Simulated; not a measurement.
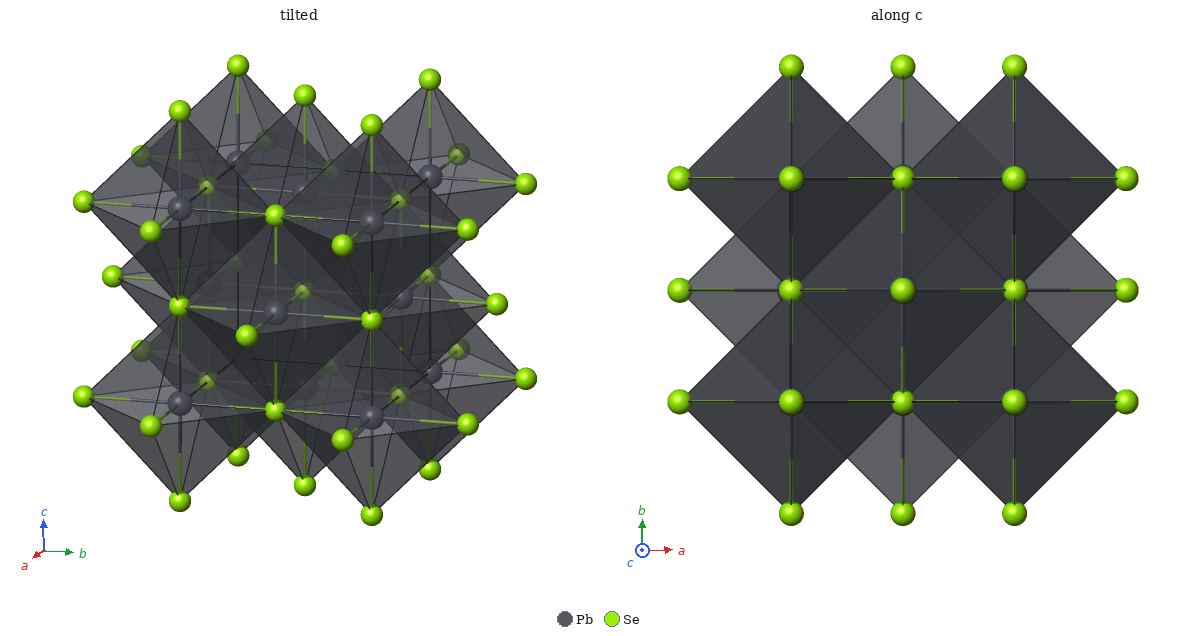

Structure drawing (polyhedral), viewed slightly off an axis and along the c axis. The frame is the drawn cell (a repeat of the simulation cell); atoms at its boundary are shown with their periodic copies. Some atoms of the next cells are drawn as well.

PbSe, a = 6.142 Å, b = 6.142 Å, c = 6.142 Å, α = 90.03°, β = 89.97°, γ = 89.99°. Strictly the space group is Cm (No. 8, within 0.01 Å). It is a distorted form of a face-centred cubic structure, space group Fm-3m (No. 225) within 0.25 Å: rock salt (NaCl type). Origin of the cell: a structure listed in the Materials Project. Earlier steps of the study may have refined or changed the cell and positions. It was the input of a calculation with the program.

This one geometry was computed with an electronic-structure code (DFT, plane waves, PAW) at four levels of theory: PBE, r2SCAN, PBE with spin-orbit coupling and LDA.

Which level gives the highest pressure at this volume, and what does that say about its equilibrium volume?

Highest: PBE (1.9 GPa) and PBE with spin-orbit coupling (1.4 GPa), which points to the largest equilibrium volume. Lowest, with the smallest volume: LDA (-2.6 GPa). Levels within 0.5 GPa of each other can't be told apart.

How does the band gap change with the level of theory?

PBE with spin-orbit coupling: a gap of 0.17 eV, direct; LDA: a gap of 0.21 eV, direct; PBE: a gap of 0.32 eV, direct; r2SCAN: a gap of 0.60 eV, direct.

Collect the results in a table.

| level | cutoff (eV) | k-mesh of the run's cell | gap (eV) | pressure (GPa) |
| --- | --- | --- | --- | --- |
| PBE | 420 | 6×8×4 | 0.32 | 1.9 |
| r2SCAN | 500 | 6×8×4 | 0.60 | 0.9 |
| PBE with spin-orbit coupling | 420 | 6×8×4 | 0.17 | 1.4 |
| LDA | 420 | 6×8×4 | 0.21 | -2.6 |

Gaps are taken on the k-mesh or band path of each run.

Cost: 4 timed runs behind this (inputs of 4 atoms) took 21 s to 2.4 min of wall time each, on 2 threads of Arm Neoverse V2. Among them: LDA single point, 21 s; PBE band structure, 23 s; r2SCAN single point, 42 s. Launch command: `dft run input.yaml --threads 2 --pin off --max-ram 2211MiB --backend cpu --events-out ev --progress --plain --runs-dir out`. The times give a sense of scale, and aren't a controlled comparison. The hosts were shared with other jobs. The program was a development build.
